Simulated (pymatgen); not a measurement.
# The Debye–Waller factor in a powder pattern: Cs₂CoCl₄

Cs₂CoCl₄ (space group Pnma, No. 62), a = 9.823 Å, b = 7.376 Å and c = 12.950 Å (computed by DFT). The lines were computed for Cu Kα₁ radiation (1.5406 Å) by kinematic theory, once with the atoms at rest and then with B factors that average 0.61 Å², 1.22 Å² and 2.44 Å². Each pattern is scaled to its strongest line; the right panel compares each line with its height for atoms at rest, relative to the line at the lowest angle.

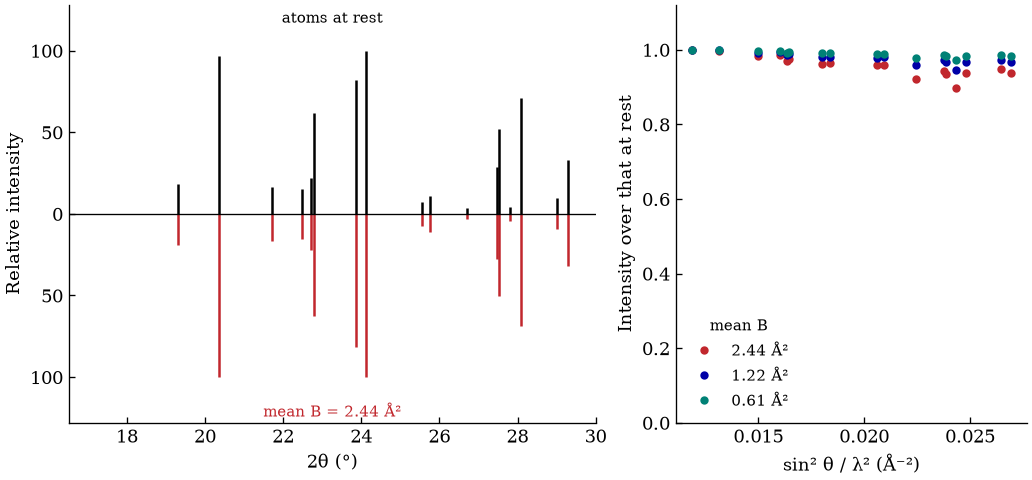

Thermal motion leaves every line where it is and weakens it by exp(−2B sin² θ/λ²), the more the higher the angle. (122) at 29.29°, the line at the highest angle that all runs share, keeps 94 % of its intensity when B averages 2.44 Å², measured against (201) at 19.31°. The formula with that mean B gives 93 %.

Run times and hardware (pymatgen, X-ray powder pattern, Cs2CoCl4): 4 runs, 1.4 s each, on 1 thread of Arm Neoverse V2, shared host.
